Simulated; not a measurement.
# H_i (bond centre, by S) in LaS2 (P2_1/c): charge-transition levels and formation energies

Charge states of H_i (bond centre, by S) in LaS2 (P2_1/c), set against the band edges. Model: a cell of 48 host atoms with 1 H put in.

Calculated with an electronic-structure code; place-levels on PBEsol runs: charge-transition levels and formation energies with image-charge correction and potential alignment at the atomic sites.

## 1. Set-up

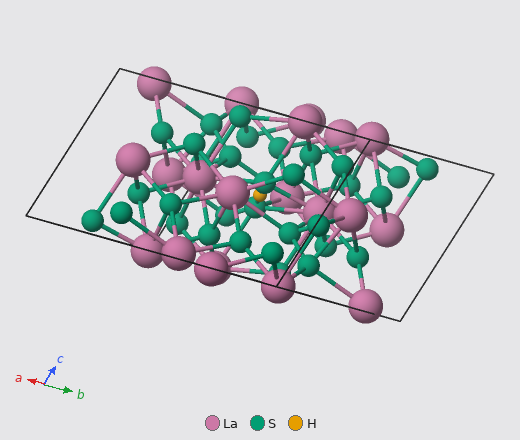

The starting structure, seen slightly off an axis (lanthanum pink, sulfur teal, hydrogen orange). Some periodic images of atoms are drawn too.

The cell holds 49 atoms: 16 La, 32 S and 1 H. Its edges and angles: a = 12.130 Å, b = 12.155 Å, c = 12.130 Å, α = 96.2°, β = 140.8°, γ = 96.7°. It derives from LaS2 (space group P2_1/c). Nearest the centre at fractional (0.250, 0.250, 0.000): H49 at 0.00 Å, S29 at 1.07 Å, S21 at 1.07 Å, La9 at 2.74 Å, La1 at 2.74 Å, S41 at 3.29 Å, S33 at 3.29 Å, S25 at 3.47 Å.

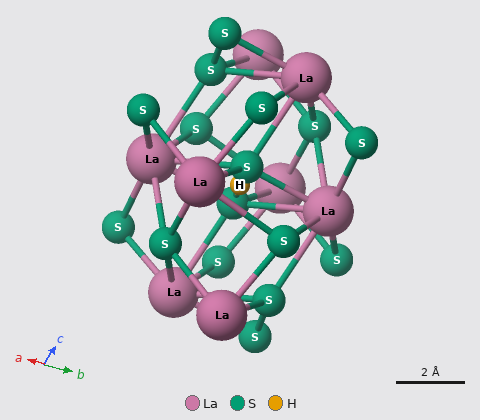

The atoms within 5 Å of the centre.

Known beforehand: the electronic dielectric constant, principal values (8.03, 9.13, 10.73), and the static one, principal values (16.63, 20.71, 22.42), computed on the host (DFPT, PBEsol).

The cell's shortest repeat is 8.1 Å.

## 2. The runs of each charge state

Levels follow from differences of total energies between charge states, each relaxed by itself.

Each atom starts 0.05 Å or so off its site in a random direction: a symmetric start keeps its symmetry, and would miss off-centre moves and Jahn–Teller distortions. Forces are taken at the zone centre alone. The cell holds 1 electron more than the neutral one, with a uniform background that keeps it neutral on the whole.

One of the inputs; charge, spin and start change from state to state.

Contents of qm1.relax/input.yaml:

```yaml
crystal:
  lattice:
    - [-8.10155583, 4.07306162, 8.05640467]
    - [8.11194877, -4.07306162, 8.08463659]
    - [8.10155583, 4.07306162, -8.05640467]
  atoms:
    - { symbol: La, position: [0.32793804, 0.04663216, 0.00461725] }
    - { symbol: La, position: [0.32793804, 0.54663216, 0.50461725] }
    - { symbol: La, position: [0.82793804, 0.04663216, 0.50461725] }
[... 3 atom lines left out ...]
    - { symbol: La, position: [0.95798509, 0.20336784, 0.03130588] }
[... 1 atom line left out ...]
    - { symbol: La, position: [0.17206196, 0.45336784, 0.99538275] }
[... 1 atom line left out ...]
    - { symbol: La, position: [0.67206196, 0.45336784, 0.49538275] }
[... 3 atom lines left out ...]
    - { symbol: La, position: [0.54201491, 0.29663216, 0.96869412] }
[... 1 atom line left out ...]
    - { symbol: S, position: [0.22522805, 0.05436594, 0.17263564] }
[... 1 atom line left out ...]
    - { symbol: S, position: [0.72522805, 0.05436594, 0.67263564] }
[... 1 atom line left out ...]
    - { symbol: S, position: [0.1182697, 0.19563406, 0.92086211] }
[... 1 atom line left out ...]
    - { symbol: S, position: [0.6182697, 0.19563406, 0.42086211] }
[... 1 atom line left out ...]
    - { symbol: S, position: [0.27477195, 0.44563406, 0.82736436] }
[... 1 atom line left out ...]
    - { symbol: S, position: [0.77477195, 0.44563406, 0.32736436] }
[... 1 atom line left out ...]
    - { symbol: S, position: [0.3817303, 0.30436594, 0.07913789] }
[... 1 atom line left out ...]
    - { symbol: S, position: [0.8817303, 0.30436594, 0.57913789] }
[... 1 atom line left out ...]
    - { symbol: S, position: [0.31813334, 0.36945127, 0.31271023] }
[... 1 atom line left out ...]
    - { symbol: S, position: [0.81813334, 0.36945127, 0.81271023] }
[... 5 atom lines left out ...]
    - { symbol: S, position: [0.18186666, 0.13054873, 0.68728977] }
[... 1 atom line left out ...]
    - { symbol: S, position: [0.68186666, 0.13054873, 0.18728977] }
[... 4 atom lines left out ...]
    - { symbol: S, position: [0.55674104, 0.61945127, 0.30131793] }
    - { symbol: H, position: [0.25, 0.25, 0.0] }
  host:
    repeats: [1, 1, 1]
    atoms:
      - { symbol: La, position: [0.32793804, 0.04663216, 0.00461725] }
      - { symbol: La, position: [0.32793804, 0.54663216, 0.50461725] }
      # ... 46 more atoms of the perfect host
total_charge: -1
basis:
  ecutwfc: 420
  xc_grid: 2
hamiltonian:
  xc: pbesol
kpoints:
  mp_grid: { grid: [1, 1, 1] }
scf:
  occupations: { method: fixed }
  max_iter: 60
output:
  forces: true
  charged_corrections:
    epsilon: [[8.03, 0.0, 0.07], [0.0, 9.13, 0.0], [0.07, 0.0, 10.73]]
    static_epsilon: [[16.66, 0.0, -0.42], [0.0, 20.71, 0.0], [-0.42, 0.0, 22.39]]
    defect_position: [0.25, 0.25, 0.0]
relax:
  f_tol: 0.02
  max_steps: 80
  random_displacement: { amplitude: 0.05, seed: 7030 }
checkpoint:
  write: "../qm1.relax.run"
  compress: false
  write_wavefunctions: true
  write_every: 100000
```

Launch:

```bash
dft run input.yaml --threads 4 --pin off --max-ram 6594MiB --backend cpu --events-out ev --progress --plain --runs-dir out
```

The run of this state that the levels use, under PBEsol:

Contents of qm1.point/input.yaml:

```yaml
crystal:
  checkpoint: "../qm1.relax.run"
  host: checkpoint
total_charge: -1
basis:
  ecutwfc: 420
  xc_grid: 2
hamiltonian:
  xc: pbesol
kpoints:
  mp_grid: { grid: [1, 1, 1] }
scf:
  occupations: { method: fixed }
  max_iter: 60
output:
  forces: true
  eigenvalues: true
  charged_corrections:
    epsilon: [[8.03, 0.0, 0.07], [0.0, 9.13, 0.0], [0.07, 0.0, 10.73]]
    static_epsilon: [[16.66, 0.0, -0.42], [0.0, 20.71, 0.0], [-0.42, 0.0, 22.39]]
    defect_position: [0.25, 0.25, 0.0]
  eigenstates: { localisation: true }
  populations: true
  band_densities: [{ bands: [v1, v1] }, { bands: [c1, c1] }]
  write_density: true
  write_potential: true
  volumetric_format: npy
checkpoint:
  read: "../qm1.relax.run"
  write: "../qm1.point.run"
  compress: false
  write_wavefunctions: false
  write_every: 100000
```

Relaxations under PBEsol at the zone centre alone; times on 4 threads of Arm Neoverse V2, shared host:

```csv
charge,moment (μB),occupations,outcome,steps,largest displacement against the far atoms (Å),time
−1,0,fixed,converged,21,1.28,97 s
0,1,fixed,converged,22,1.28,3.5 min
+1,0,fixed,converged,24,1.29,99 s
```

Single points under PBEsol at the zone centre alone; times on 4 threads of Arm Neoverse V2, shared host:

```csv
charge,moment (μB),occupations,outcome,time
−1,0,fixed,converged,6.7 s
0,1,fixed,converged,18 s
+1,0,fixed,converged,6.7 s
```

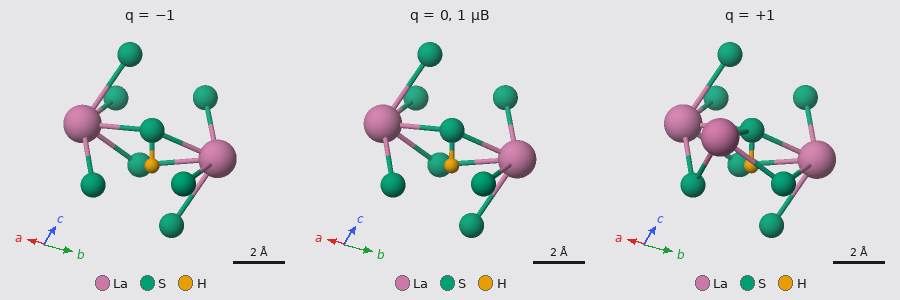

The structures near the centre after relaxation with PBEsol, by charge.

Distances (Å) from H49 to the nearest atoms after relaxation with PBEsol:

```csv
charge,moment (μB),1.,2.,3.,4.,5.,6.
−1,0,S 1.40,S 2.46,S 2.46,S 2.53,S 2.60,La 2.71
0,1,S 1.40,S 2.46,S 2.46,S 2.54,S 2.59,La 2.71
+1,0,S 1.40,S 2.46,S 2.46,S 2.54,S 2.59,La 2.70
```

## 3. Levels against the band edges, PBEsol

A charged cell interacts with its images and the background, and its potential has another zero than the host's. place-levels removes the first by a point-charge model, screened by the static dielectric constant since the ions have relaxed around the charge, and the second by comparing potentials at atoms far from the defect.

The host is a run of the defect-free crystal in the same cutoffs, grids and k-points, so that basis and sampling errors cancel in part in the differences. Chemical potentials are energies per atom of H (H2 molecule), run with the same functional and cutoff.

Contents of levels.point.yaml:

```yaml
host:
  run: host.point.run
states: [qm1.point.run, q0_M1.point.run, qp1.point.run]
geometry_from:
  qm1.point.run: qm1.relax.run
  q0_M1.point.run: q0_M1.relax.run
  qp1.point.run: qp1.relax.run
  host.point.run: host.relax.run
chemical_potentials:
  H:
    energy: -15.609288
    dataset: "<sha256 of the dataset>"
```

Launch:

```bash
dft place-levels levels.point.yaml -- --threads 4 --pin off --max-ram 6594MiB
```

Numbers of over 12 decimals in the logs are rounded to 6 here.

Output:

```text
[... repeated set-up lines and file paths are left out, and long positions are rounded to six places ...]
(+1/0) 0.376 eV above the valence edge, 0.047 eV under the conduction edge
(0/-1) 0.471 eV above the valence edge (+0.532 eV without the band-filling correction), in the conduction band
formation energy of charge +1: +0.074 eV with the Fermi level at the valence edge
formation energy of charge 0: +0.450 eV with the Fermi level at the valence edge
formation energy of charge -1: +0.920 eV with the Fermi level at the valence edge
  edges by pbesol, gap 0.423 eV; the host is sampled to repeats of 8.15 Å
  the defect's cells are sampled to repeats of 8.15 Å, like sampling
  charge +1: -127014.4033 eV with its correction of -0.012 eV, at epsilon [[16.66, 0, -0.42], [0, 20.71, 0], [-0.42, 0, 22.39]], aligned at sites: -0.1082 eV, mean over 34 atomic sites at or beyond 4.07 Å from the defect at [0.2500, 0.2500, 0.0000], with [...]
  charge 0: +0.000 eV for its dipole among its images, +1.257 omitted
  charge -1: -126994.2946 eV with its correction of +0.161 eV, at epsilon [[16.66, 0, -0.42], [0, 20.71, 0], [-0.42, 0, 22.39]], aligned at sites: -0.0643 eV, mean over 34 atomic sites at or beyond 4.07 Å from the defect at [0.2500, 0.2500, 0.0000], with [...]
  of the host: its band edges are its mesh's, and a band can turn off it. A run with kpoints.band_path: { path: [VBM, CBM], npoints: 1 } finds the zone's; [...]
  of states[2] (qp1.point.run): how wide its charge is, is not read beside other atoms or cores, and a band state would take no correction. [...]
  of states[1] (q0_M1.point.run): its only k-point is the zone centre, where a defect's energies can be off by tenths of an eV or more: see "From the zone centre to a mesh" in the quickstart; [...]
  of states[0] (qm1.point.run): how wide its charge is, is not read beside other atoms or cores, and a band state would take no correction. [...]
```

It took 0.28 s on 4 threads of Arm Neoverse V2, shared host.

Under PBEsol the gap is 0.42 eV, (+1/0) 0.38, (0/−1) 0.47 (outside the gap) (with band filling) eV.

Levels between the charges placed, in eV above the valence top:

```csv
,gap (eV),(+1/0),(0/−1)
PBEsol,0.42,0.38,0.47
```

Corrections by state:

```csv
charge,moment (μB),image terms and alignment (eV),band filling (eV),ε used,"over the lowest of its charge, as the program ranks them, band filling apart (eV)"
+1,0.0,-0.012,-,"principal values (16.63, 20.71, 22.42)",0.000
0,1.0,0.000,-,-,0.000
−1,0.0,0.161,-0.061,"principal values (16.63, 20.71, 22.42)",0.000
```

From the program's caveats on the states, each cut to its opening words:

- charge +1, −1: how wide its charge is, is not read beside other atoms or cores, and a band state would take no correction
- charge +1, 0 (1 μB), −1: its only k-point is the zone centre, where a defect's energies can be off by tenths of an eV or more
- charge +1: the far atoms show a dipole or second moment of the defect's charge, for which the correction takes or leaves out 1.2 eV: further moments aren't read, and the [...]
- charge +1: its displacements don't fall off away from the defect: farther atoms stand 0.061 Å off the host's places
- charge 0 (1 μB): its alignment with the host at atomic sites is doubtful: the mean over the far sites moves by -0.0697 eV from their farther parts to their nearer, more than [...]
- charge 0 (1 μB): the far atoms show a dipole or second moment of the defect's charge, for which the correction takes or leaves out 1.257 eV: further moments aren't read, and [...]
- charge 0 (1 μB): its displacements don't fall off away from the defect: farther atoms stand 0.062 Å off the host's places
- charge 0 (1 μB): flagged: stability check not made
- charge −1: a band-filling correction moves a carrier to the host's band edge, which changes its energy by -0.061 eV
- charge −1: its alignment with the host at atomic sites is doubtful: the mean over the far sites moves by -0.1004 eV from their farther parts to their nearer, more than [...]
- charge −1: the far atoms show a dipole or second moment of the defect's charge, for which the correction takes or leaves out 1.297 eV: further moments aren't read, and [...]
- charge −1: its displacements don't fall off away from the defect: farther atoms stand 0.068 Å off the host's places

The host's formation energy from the elements is -1.946 eV per atom; it sets how far the chemical potentials can move.

Limit set by the element alone; other compounds of these elements are not counted. Chemical potentials from the elements' reference states: La 0.00 eV, S -2.92 eV, H 0.00 eV. Formation energies (La-rich), with the Fermi level at the valence top and at the conduction bottom (gap 0.42 eV):

```csv
charge,at valence top (eV),at conduction bottom (eV),correction included (eV)
+1,0.07,0.50,-0.01
0,0.45,0.45,0.00
−1,0.92,0.50,0.10
```

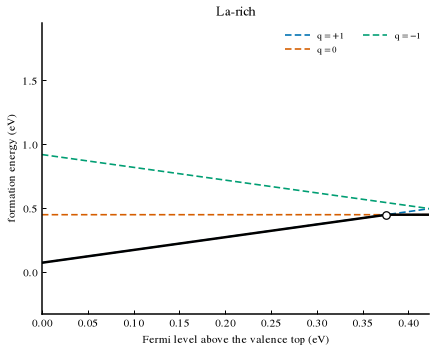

Formation energy against Fermi level; the thick line follows the lowest charge state and circles mark the transition levels.

Limit set by the element alone; other compounds of these elements are not counted. Chemical potentials from the elements' reference states: S 0.00 eV, La -5.84 eV, H 0.00 eV. Formation energies (S-rich), with the Fermi level at the valence top and at the conduction bottom (gap 0.42 eV):

```csv
charge,at valence top (eV),at conduction bottom (eV),correction included (eV)
+1,0.07,0.50,-0.01
0,0.45,0.45,0.00
−1,0.92,0.50,0.10
```

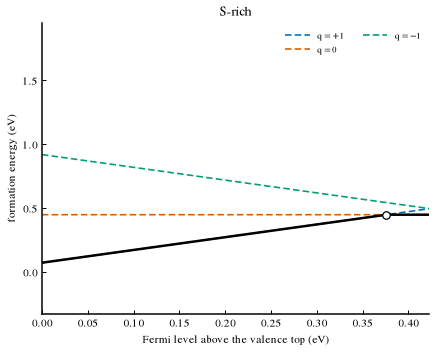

Formation energy against Fermi level; the thick line follows the lowest charge state and circles mark the transition levels.

## 4. place-levels, LDA

LDA on the same structure is run to see how far the result rests on the functional, though not on the errors that semilocal functionals share.

Contents of qm1.lda/input.yaml:

```yaml
crystal:
  checkpoint: "../qm1.relax.run"
  host: checkpoint
total_charge: -1
basis:
  ecutwfc: 420
  xc_grid: 2
hamiltonian:
  xc: lda
kpoints:
  mp_grid: { grid: [1, 1, 1] }
scf:
  occupations: { method: fermi_dirac, width: 0.01 }
  max_iter: 60
output:
  forces: true
  eigenvalues: true
  charged_corrections:
    epsilon: [[8.03, 0.0, 0.07], [0.0, 9.13, 0.0], [0.07, 0.0, 10.73]]
    static_epsilon: [[16.66, 0.0, -0.42], [0.0, 20.71, 0.0], [-0.42, 0.0, 22.39]]
    defect_position: [0.25, 0.25, 0.0]
checkpoint:
  write: "../qm1.lda.run"
  compress: false
  write_wavefunctions: false
  write_every: 100000
```

It took 8.5 s on 4 threads; peak memory 1.2 GiB; 31 s of CPU time.

Contents of levels.lda.yaml:

```yaml
host:
  run: host.lda.run
states: [qm1.lda.run, q0_M1.lda.run, qp1.lda.run]
geometry_from:
  qm1.lda.run: qm1.relax.run
  q0_M1.lda.run: q0_M1.relax.run
  qp1.lda.run: qp1.relax.run
  host.lda.run: host.relax.run
chemical_potentials:
  H:
    energy: -15.478237
    dataset: "<sha256 of the dataset>"
```

Launch:

```bash
dft place-levels levels.lda.yaml -- --threads 4 --pin off --max-ram 6594MiB
```

Output:

```text
(+1/0) 0.370 eV above the valence edge, 0.029 eV under the conduction edge
[...]
formation energy of charge +1: -0.081 eV with the Fermi level at the valence edge
formation energy of charge 0: +0.290 eV with the Fermi level at the valence edge
formation energy of charge -1: +0.723 eV with the Fermi level at the valence edge
  edges by lda, gap 0.399 eV; the host is sampled to repeats of 8.15 Å
[... the lines on each state left out ...]
```

Run time: 0.27 s. Hardware: 4 threads.

Under LDA the gap is 0.40 eV, (+1/0) 0.37, (0/−1) 0.43 (outside the gap) (with band filling) eV; the stage before (PBEsol) gave a gap of 0.42 eV and levels within 0.04 eV of these.

## 5. The ladder

Levels between neighbouring charges, in eV above each run's own valence top:

```csv
,gap (eV),(+1/0),(0/−1),CPU time a state at this stage (restarts are quicker than cold starts)
"PBEsol, zone centre alone",0.42,0.38,0.47,38 s
"LDA on PBEsol structures, zone centre alone",0.40,0.37,0.43,60 s
```

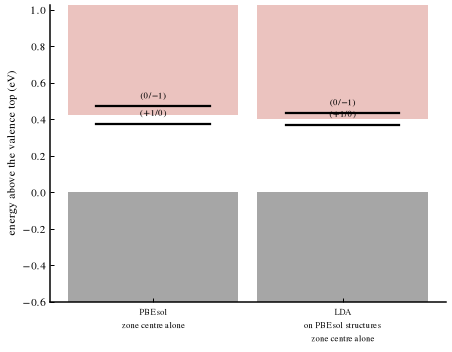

Levels between stable charges at each rung, each against its own band edges (shaded).

## 6. What came out

| Quantity | Value |
| --- | --- |
| gap of the host | 0.42 eV (PBEsol) |
| level (plus 1/0) | 0.38 eV above the valence top |
| level (0/minus 1) | 0.47 eV above the valence top, past the conduction bottom (0.53 eV above the valence top without the band-filling term) |
| lowest of the charges placed, just above the valence top (0.02 eV) | +1 |
| lowest of the charges placed, just below the conduction bottom (0.02 eV) | 0 |
| lowest formation energy at mid-gap of the charges run, La-rich | 0.29 eV |
| lowest formation energy at mid-gap of the charges run, S-rich | 0.29 eV |

**Reading.** Of the charges placed (−1, 0 and +1), the lowest changes at 0.38 eV (+1/0) above the valence top, in a gap of 0.42 eV. (+1/0) lies 0.05 eV from a band edge, less than the doubt on such levels. Charges above +1 were not placed, so these runs say nothing of levels that involve them. States placed: +1 at 0 μB; 0 at 1 μB; −1 at 0 μB. Other spin states or structures, where not listed, weren't placed. The program finds carriers beyond a band edge of the host and adds a band-filling term at charge −1 (-0.06 eV); steps to such a charge show no bound level, and a defect level inside a band would be read the same way. At charge −1, 0 and +1 the atom put in ends up to 1.3 Å from its starting place, so the name tells the start alone and the levels can join different sites. H is taken at its element; compounds, which aren't counted here, bound the chemical potentials and would shift these formation energies. The host's edges are those of its k-mesh, which holds the zone centre of the supercell; an edge off that mesh would narrow the gap. Charge +1 ran without spin polarisation alone, with filled and empty levels under 1 eV apart; a triplet, if lower, would move its levels. The program doubts the alignment of potentials for at least one state, a sign that the cell is small. Limits: sampling at the zone centre alone can move energies of charged and open-shell states by tenths of an eV or more in cells of this size; the images are only 8.1 Å apart; PBEsol makes the gap too small and tends to spread out bound carriers; spin–orbit coupling, which can matter with heavy atoms, is left out.

[Logs are printed without paths, hosts, clocks, repeated set-up lines and the standing remarks that a program may print on its own settings, such as how far it seeks lower states.]

[Hosts, paths, dates, database ids (printed as entryN), source tags and the programs' standing remarks are cut or masked in the printed files.]

[Where a table of states has a column of steps, it counts the stored structures, which are thinned; the runs took as many ionic steps or more.]

[A defect's name tells the site on which it was built; relaxed atoms can leave that site.]

[For some hosts the program warned that the k-mesh of the response run may be too coarse for force constants and the static dielectric constant; such warnings are not shown here.]
